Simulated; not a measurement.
# Nb on the B site in BP: how the atoms around it move

Nb on the B site in BP, a crystal with space group F4̄3m: charge state +2, in a supercell of 54 atoms. The atoms were relaxed with r²SCAN.

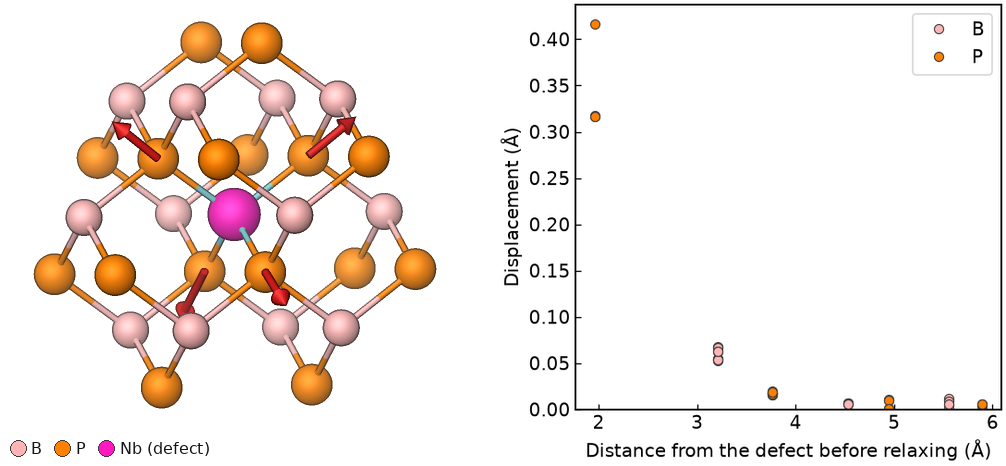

Left: the surroundings of the defect before relaxing, with arrows 4 times as long as the displacements. Right: how far each other atom moves.

The nearest neighbours of the Nb atom are four P. Their distance from it grows from 1.96 to 2.31 Å on average. The largest displacement of another atom is 0.42 Å; beyond 4.8 Å, half the shortest distance between a defect and its periodic image, no atom moves by more than 0.02 Å.

The run (relaxation of atoms, r2SCAN, NbB26P27, 54 atoms, charge +2, k-mesh 2×2×2, cutoff 500 eV) took 3.4 min on 4 threads of Arm Neoverse V1, shared host.
